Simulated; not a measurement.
# BeH₃+ (singlet): correlated methods under varied settings at scale of all distances = 1.761

Aim: run BeH₃+ (singlet) at one geometry under a spread of methods and options, and see what each costs and gives.

Method: the settings change from run to run; program: unnamed code, Gaussian basis.

23 further runs of the same task are left out: 10 for a known fault of the program, 10 that didn't finish, 3 set aside as unsound or not needed. Runs told in other sessions of the task aren't counted.

### Step 1. The system

The geometry derives from a PBE0/def2-TZVP stationary point (not a proven minimum). All distances are scaled together.

4 atoms, charge 1, spin multiplicity 1.

Atoms are counted from 1 here; the program's logs count them from 0.

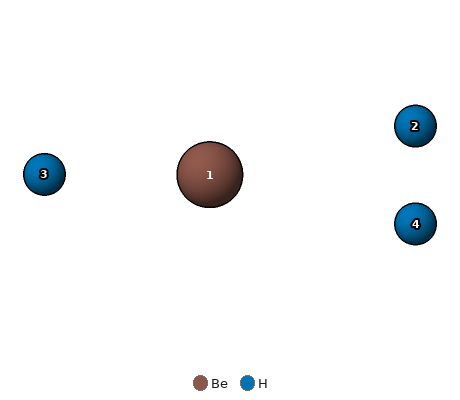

The structure; beryllium brown, hydrogen blue; atoms are numbered from 1 in the order of the file.

### Step 2. CASSCF(2,3)/def2-SVP

in.yaml

```yaml
crystal:
  periodic: [false, false, false]
  atoms:
    - {symbol: Be, position_ang: [0.000000, 0.000000, 0.288553]}
    - {symbol: H, position_ang: [0.000000, 0.687431, -2.592662]}
    - {symbol: H, position_ang: [0.000000, 0.000000, 2.605321]}
    - {symbol: H, position_ang: [0.000000, -0.687431, -2.592662]}
basis:
  gaussian: {orbitals: def2-SVP, fitting: {mean_field: def2-universal-jkfit}}
total_charge: 1
correlation: {active_space: {window: {electrons: 2, orbitals: 3}, states: [{multiplicity: 1, weights: [1, 1]}, {multiplicity: 3, weights: [1]}], root: 0}}
output: {forces: true}
```

Command:

```sh
$ dft run in.yaml --threads 1 --pin off --events-out ev --progress --plain --max-ram 2393MiB
```

The program printed:

```text
Functional definition: HF
  name "HF"
  cite "Fock, Z. Phys. 61, 126 (1930) doi:10.1007/BF01340294"
  parent pbe
  exchange = exact_x
  correlation = 0
105 factors; integrals over basis functions are off by at most 5.7e-1 eV
mean field evaluation 1: about -428.6976 eV, gradient 5.4e0 eV
mean field evaluation 2: about -429.0791 eV, gradient 1.9e0 eV
mean field evaluation 4: about -429.1233 eV, gradient 9.9e-2 eV
mean field evaluation 8: about -408.5252 eV, gradient 9.4e0 eV
mean field evaluation 16: about -421.2469 eV, gradient 1.2e1 eV
mean field evaluation 32: about -408.5252 eV, gradient 9.4e0 eV
mean field -429.12350300 eV, -15.7699978649 hartree, gradient 1.6e-6 eV, S^2 0.000000; 4 other end points of the search recorded, 0 dependent functions left out
reference -429.12350300 eV, -15.7699978649 hartree; 3, 3 occupied and 21, 21 virtual orbitals, 105 factors
state -430.56075279 eV, -15.8228158206 hartree
state -426.87034971 eV, -15.6871960088 hartree
state -429.53599646 eV, -15.7851567199 hartree
the calculation of the forces begins
Total energy: -430.56075279 eV, -15.8228158206 hartree
Atom 0 at     0.000000     0.000000     0.288553 Å, force    -0.000000    -0.000000     1.248572 eV/Å
Atom 1 at     0.000000     0.687431    -2.592662 Å, force    -0.000000    -4.995950     0.163245 eV/Å
Atom 2 at     0.000000     0.000000     2.605321 Å, force     0.000000     0.000000    -1.575062 eV/Å
Atom 3 at     0.000000    -0.687431    -2.592662 Å, force     0.000000     4.995950     0.163245 eV/Å
Dipole moment:    -0.000000    -0.000000     0.126967 e Å
```

Wall time 0.18 s (1 thread of Arm Neoverse V1, shared host).

From the report: 9 determinants; active occupations (of the averaged states) 1.23, 0.64, 0.13.

### Step 3. BCCD on RHF/def2-TZVP

in.yaml

```yaml
crystal:
  periodic: [false, false, false]
  atoms:
    - {symbol: Be, position_ang: [0.000000, 0.000000, 0.288553]}
    - {symbol: H, position_ang: [0.000000, 0.687431, -2.592662]}
    - {symbol: H, position_ang: [0.000000, 0.000000, 2.605321]}
    - {symbol: H, position_ang: [0.000000, -0.687431, -2.592662]}
basis:
  gaussian: {orbitals: def2-TZVP}
total_charge: 1
magnetization: {spin_polarized: false}
hamiltonian: {pseudopotentials: {relativity: scalar}}
correlation: {method: bccd, electrons: outside_noble_gas}
```

Same command.

The program printed, cut to the lines that bear on the results:

```text
Functional definition: HF
  name "HF"
  cite "Fock, Z. Phys. 61, 126 (1930) doi:10.1007/BF01340294"
  parent pbe
[...]
306 factors; integrals over basis functions are off by at most 1.1e-3 eV
[...]
mean field -429.66778044 eV, -15.7899996918 hartree, gradient 6.6e-7 eV, S^2 0.000000; 1 other end points of the search recorded, 0 dependent functions left out; unrestricted orbitals would lower it
[...]
unrestricted determinant -430.82004255 eV, -15.8323445436 hartree, S^2 1.1394
1 core orbitals not correlated: weight in the atoms' cores, before any rotation towards them, 1.000 or more for the frozen orbitals, at most 0.000 for the correlated occupied ones
reference -429.66778044 eV, -15.7899996918 hartree; 2, 2 occupied and 34, 34 virtual orbitals, 306 factors
second order -1.89769690 eV of doubles, -0.00000000 eV of singles
cycle   1  -2.43754811 eV  change   -5.4e-1 eV  update   1.1e-1
[...]
cycle  12  -3.02743729 eV  change    3.0e-6 eV  update   3.4e-6
Total energy: -432.69521773 eV, -15.9012559601 hartree
Relativity: scalar
```

It took 0.51 s on 1 thread of Arm Neoverse V1, shared host.

From the report: correlation -3.0274 eV; largest double amplitude 0.30.

### Step 4. CCSDT on UHF/STO-3G

in.yaml

```yaml
crystal:
  periodic: [false, false, false]
  atoms:
    - {symbol: Be, position_ang: [0.000000, 0.000000, 0.288553]}
    - {symbol: H, position_ang: [0.000000, 0.687431, -2.592662]}
    - {symbol: H, position_ang: [0.000000, 0.000000, 2.605321]}
    - {symbol: H, position_ang: [0.000000, -0.687431, -2.592662]}
basis:
  gaussian: {orbitals: STO-3G}
total_charge: 1
magnetization: {spin_polarized: true, initial_magnetization: 0}
correlation: {method: ccsdt, electrons: outside_noble_gas}
accuracy: high
scf: {lower_state_search: off}
output: {forces: true}
```

Same command.

The program printed, cut to the lines that bear on the results:

```text
Functional definition: HF
  name "HF"
  cite "Fock, Z. Phys. 61, 126 (1930) doi:10.1007/BF01340294"
  parent pbe
[...]
106 factors; integrals over basis functions are off by at most 4.0e-9 eV
[...]
mean field -423.50394244 eV, -15.5634828235 hartree, gradient 1.1e-8 eV, S^2 1.292430; 2 other end points of the search recorded, 0 dependent functions left out
1 core orbitals not correlated: weight in the atoms' cores, before any rotation towards them, 1.000 or more for the frozen orbitals, at most 0.000 for the correlated occupied ones
reference -423.50394244 eV, -15.5634828235 hartree; 2, 2 occupied and 5, 5 virtual orbitals, 106 factors
second order -0.28785483 eV of doubles, -0.00000000 eV of singles
cycle   1  -0.47040639 eV  change   -1.8e-1 eV  update   6.5e-2
[...]
cycle  49  -1.89090789 eV  change   1.2e-10 eV  update  4.5e-11
[...]
WARN: the results are in doubt because the forces break the atoms' symmetry
Total energy: -425.39485033 eV, -15.6329724068 hartree
Atom 0 at     0.000000     0.000000     0.288553 Å, force     0.000000    -0.005290     1.586805 eV/Å
Atom 1 at     0.000000     0.687431    -2.592662 Å, force    -0.000000    -5.017385     0.270983 eV/Å
Atom 2 at     0.000000     0.000000     2.605321 Å, force    -0.000000    -0.000420    -2.154114 eV/Å
Atom 3 at     0.000000    -0.687431    -2.592662 Å, force    -0.000000     5.023094     0.296327 eV/Å
Dipole moment:    -0.000000     0.000375     0.328901 e Å
In doubt: the forces break the atoms' symmetry
Checks for a lower state left out: starts, cluster_reference, orbital_swaps, neighbouring_geometries, increment
```

It took 0.61 s on 1 thread of Arm Neoverse V1, shared host.

From the report: ⟨S²⟩ of the determinant 1.292 (pure singlet: 0.00); correlation -1.8909 eV; T1 0.210; largest double amplitude 0.42. The determinant of CCSDT (⟨S²⟩ 1.29) is far from a pure spin state, so its energy mixes those of several spin states; high orders of coupled cluster remove much of that, low ones don't. The program marks this result as in doubt; its last lines say why.

### Step 5. CASCI(2,3)/6-31G*

in.yaml

```yaml
crystal:
  periodic: [false, false, false]
  atoms:
    - {symbol: Be, position_ang: [0.000000, 0.000000, 0.288553]}
    - {symbol: H, position_ang: [0.000000, 0.687431, -2.592662]}
    - {symbol: H, position_ang: [0.000000, 0.000000, 2.605321]}
    - {symbol: H, position_ang: [0.000000, -0.687431, -2.592662]}
basis:
  gaussian: {orbitals: "6-31G*"}
total_charge: 1
correlation: {active_space: {window: {electrons: 2, orbitals: 3}, fixed_orbitals: true, states: [{multiplicity: 1, weights: [1, 0.5, 1]}, {multiplicity: 3, weights: [1]}]}}
```

Same command.

The program printed:

```text
Functional definition: HF
  name "HF"
  cite "Fock, Z. Phys. 61, 126 (1930) doi:10.1007/BF01340294"
  parent pbe
  exchange = exact_x
  correlation = 0
385 factors; integrals over basis functions are off by at most 5.5e-8 eV
mean field evaluation 1: about -428.8172 eV, gradient 5.9e0 eV
mean field evaluation 2: about -428.8160 eV, gradient 5.9e0 eV
mean field evaluation 4: about -429.3305 eV, gradient 6.7e-1 eV
mean field evaluation 8: about -429.3371 eV, gradient 5.7e-4 eV
mean field evaluation 16: about -429.3371 eV, gradient 1.2e-3 eV
mean field -429.33706557 eV, -15.7778461447 hartree, gradient 2.4e-6 eV, S^2 0.000000; 1 other end points of the search recorded, 0 dependent functions left out
reference -429.33706557 eV, -15.7778461447 hartree; 3, 3 occupied and 18, 18 virtual orbitals, 385 factors
state -430.03604109 eV, -15.8035330213 hartree
state -425.16316652 eV, -15.6244581835 hartree
state -424.86034616 eV, -15.6133297408 hartree
state -428.94869154 eV, -15.7635736623 hartree
Total energy: -427.55047487 eV, -15.7121901475 hartree
```

Run time: 0.12 s. Hardware: 1 thread of Arm Neoverse V1, shared host.

From the report: 5 determinants; active occupations (of the averaged states) 1.22, 0.49, 0.29.

### Step 6. CCSD(T) on RHF/cc-pVTZ

in.yaml

```yaml
crystal:
  periodic: [false, false, false]
  atoms:
    - {symbol: Be, position_ang: [0.000000, 0.000000, 0.288553]}
    - {symbol: H, position_ang: [0.000000, 0.687431, -2.592662]}
    - {symbol: H, position_ang: [0.000000, 0.000000, 2.605321]}
    - {symbol: H, position_ang: [0.000000, -0.687431, -2.592662]}
basis:
  gaussian: {orbitals: cc-pVTZ}
total_charge: 1
magnetization: {spin_polarized: false}
correlation: {method: ccsd_t, electrons: outside_noble_gas}
scf: {lower_state_search: light}
output: {forces: true}
```

The command is unchanged.

The program printed, cut to the lines that bear on the results:

```text
Functional definition: HF
  name "HF"
  cite "Fock, Z. Phys. 61, 126 (1930) doi:10.1007/BF01340294"
  parent pbe
[...]
385 factors; integrals over basis functions are off by at most 1.4e-3 eV
[...]
mean field -429.70095945 eV, -15.7912189980 hartree, gradient 4.2e-6 eV, S^2 0.000000; 1 other end points of the search recorded, 0 dependent functions left out; unrestricted orbitals would lower it
[...]
unrestricted determinant -430.82790807 eV, -15.8326335958 hartree, S^2 1.1219
1 core orbitals not correlated: weight in the atoms' cores, before any rotation towards them, 1.000 or more for the frozen orbitals, at most 0.000 for the correlated occupied ones
reference -429.70095945 eV, -15.7912189980 hartree; 2, 2 occupied and 69, 69 virtual orbitals, 385 factors
second order -2.08232811 eV of doubles, -0.00000000 eV of singles
cycle   1  -2.56266104 eV  change   -4.8e-1 eV  update   1.0e-1
[...]
cycle  14  -3.14894295 eV  change   -9.1e-7 eV  update   7.6e-7
perturbative correction -0.02497780 eV, -0.0009179173 hartree
[...]
Total energy: -432.87488020 eV, -15.9078584343 hartree
Atom 0 at     0.000000     0.000000     0.288553 Å, force     0.000000     0.000000     1.435658 eV/Å
Atom 1 at     0.000000     0.687431    -2.592662 Å, force     0.000000    -3.949817     0.224229 eV/Å
Atom 2 at     0.000000     0.000000     2.605321 Å, force    -0.000000     0.000000    -1.884115 eV/Å
Atom 3 at     0.000000    -0.687431    -2.592662 Å, force    -0.000000     3.949817     0.224229 eV/Å
Dipole moment:    -0.000000    -0.000000     0.190509 e Å
```

Wall time 2.9 s (1 thread of Arm Neoverse V1, shared host).

From the report: correlation -3.1739 eV; T1 0.040; largest double amplitude 0.30.

### Step 7. MRCISD+Q(relaxed)(6,7)/def2-SVP

Changes to in.yaml since step 6:

```diff
@@ -8,7 +8,4 @@
 basis:
-  gaussian: {orbitals: cc-pVTZ}
+  gaussian: {orbitals: def2-SVP}
 total_charge: 1
-magnetization: {spin_polarized: false}
-correlation: {method: ccsd_t, electrons: outside_noble_gas}
-scf: {lower_state_search: light}
-output: {forces: true}
+correlation: {method: fic_mrcisd_q_relaxed, electrons: all, active_space: {window: {electrons: 6, orbitals: 7}}}
```

Launched as before.

The program printed, cut to the lines that bear on the results:

```text
Functional definition: HF
  name "HF"
  cite "Fock, Z. Phys. 61, 126 (1930) doi:10.1007/BF01340294"
  parent pbe
[...]
286 factors; integrals over basis functions are off by at most 6.8e-4 eV
[...]
mean field -429.12101432 eV, -15.7699064076 hartree, gradient 8.6e-7 eV, S^2 0.000000; 4 other end points of the search recorded, 0 dependent functions left out; unrestricted orbitals would lower it
reference -429.12101432 eV, -15.7699064076 hartree; 3, 3 occupied and 21, 21 virtual orbitals, 286 factors
state -431.85712450 eV, -15.8704566021 hartree
contracted CI cycle   1: correlation 0.00000000 eV, 0.0000000000 hartree, residual 3.79e0 eV
contracted CI cycle   2: correlation -0.18690385 eV, -0.0068685897 hartree, residual 7.99e-1 eV
contracted CI cycle   3: correlation -0.19939897 eV, -0.0073277769 hartree, residual 4.48e-1 eV
contracted CI cycle   4: correlation -0.20407323 eV, -0.0074995531 hartree, residual 2.26e-1 eV
contracted CI cycle   5: correlation -0.20512206 eV, -0.0075380965 hartree, residual 9.64e-2 eV
contracted CI cycle   6: correlation -0.20529007 eV, -0.0075442709 hartree, residual 3.59e-2 eV
contracted CI cycle   7: correlation -0.20531696 eV, -0.0075452591 hartree, residual 1.68e-2 eV
contracted CI cycle   8: correlation -0.20532421 eV, -0.0075455255 hartree, residual 1.01e-2 eV
contracted CI cycle   9: correlation -0.20532675 eV, -0.0075456187 hartree, residual 6.02e-3 eV
contracted CI cycle  10: correlation -0.20532747 eV, -0.0075456455 hartree, residual 2.94e-3 eV
contracted CI cycle  11: correlation -0.20532772 eV, -0.0075456544 hartree, residual 2.15e-3 eV
contracted CI cycle  12: correlation -0.20532783 eV, -0.0075456587 hartree, residual 1.34e-3 eV
contracted CI cycle  13: correlation -0.20532787 eV, -0.0075456600 hartree, residual 7.02e-4 eV
state -431.85712450 eV, -15.8704566021 hartree; corrected -432.06368622 eV, -15.8780476051 hartree
Total energy: -432.06368622 eV, -15.8780476051 hartree
```

It took 11 s on 1 thread of Arm Neoverse V1, shared host.

From the report: 625 determinants; active occupations 2.00, 1.87, 1.71, 0.29, 0.12, 0.01, 0.00.

### Step 8. The runs in one table

Where basis and cores are those of an earlier FCI/cc-pVTZ run (-432.8803 eV), and the records show the same count of frozen orbitals and kind of state, the miss against it is given; a blank cell means that this couldn't be shown. † marks a result that the program doubts.

| level | correlated | functions | energy (eV) | from FCI (meV) | time |
| --- | --- | --- | --- | --- | --- |
| CASSCF(2,3)/def2-SVP (lowest root of an average) |  | 24 | -430.5608 |  | 0.18 s |
| BCCD on RHF/def2-TZVP (relativity set) | outside noble gas | 37 | -432.6952 |  | 0.51 s |
| CCSDT on UHF/STO-3G † | outside noble gas | 8 | -425.3949 |  | 0.61 s |
| CASCI(2,3)/6-31G* (mean of several states) |  | 21 | -427.5505 |  | 0.12 s |
| CCSD(T) on RHF/cc-pVTZ | outside noble gas | 72 | -432.8749 | 5.4 | 2.9 s |
| MRCISD+Q(relaxed)(6,7)/def2-SVP | all | 24 | -432.0637 |  | 11 s |

### Step 9. Outcome

```
quantity                                               value
    runs                                                   6
quickest  CASCI(2,3)/6-31G* (mean of several states), 0.12 s
 slowest               MRCISD+Q(relaxed)(6,7)/def2-SVP, 11 s
```

What this shows: Total energies in different bases, with other cores or another treatment of relativity can't be set against each other. MRCISD+Q(relaxed)(6,7)/def2-SVP took 92 times as long as CASCI(2,3)/6-31G* (mean of several states); the jobs differ in more than the method.
